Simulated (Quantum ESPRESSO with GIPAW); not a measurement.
# Ca₃(PO₄)₂: what parts the ⁴³Ca shieldings of Ca(2) and Ca(1)

Ca₃(PO₄)₂ (space group C2, No. 5). GIPAW with PBEsol, as programmed for Quantum ESPRESSO, gave the shielding tensors, after the atoms had been relaxed in the given cell. The method adds up four parts: the currents of the core electrons, of the valence electrons as smooth waves, and two corrections for what these waves miss close to the nucleus, one diamagnetic and one paramagnetic.

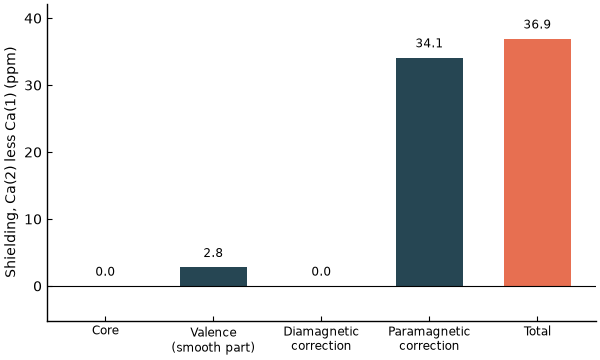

| site | neighbours | core | valence | diamagnetic corr. | paramagnetic corr. | shielding (ppm) |
| --- | --- | --- | --- | --- | --- | --- |
| Ca(1) | six O at 2.26 to 2.59 Å | 1264.0 | 96.5 | −3.5 | −293.7 | 1063.3 |
| Ca(2) | eight O at 2.37 to 3.05 Å | 1264.0 | 99.3 | −3.4 | −259.6 | 1100.2 |

Ca(2) is shielded by 36.9 ppm more than Ca(1). Most of this, 34.1 ppm, comes from the paramagnetic correction. The core part is that of the free atom and so the same on both. The paramagnetic part depends on how easily the field mixes filled with empty states around the atom, which is where neighbours and bonds tell. Whether Ca₃P₂O₈ takes this structure at room conditions isn't tested here.

Unless a measurement is named, the values are calculated.

Wall times in the study that this comes from, which may hold more runs than are used here (PBEsol, Ca3P2O8, 13 atoms, k-mesh 4×4×3, cutoff 55 Ry), all on 4 MPI ranks of Arm Neoverse V1, shared host:

| program | run | wall time |
| --- | --- | --- |
| Quantum ESPRESSO's pw.x | SCF | 6.2 min |
| Quantum ESPRESSO's gipaw.x | NMR shieldings | 31 min |

Each time is that of one step. Some steps read the files of earlier runs, which need not all be listed here.

[This study's Quantum ESPRESSO runs used a patched development version (8.0dev).]
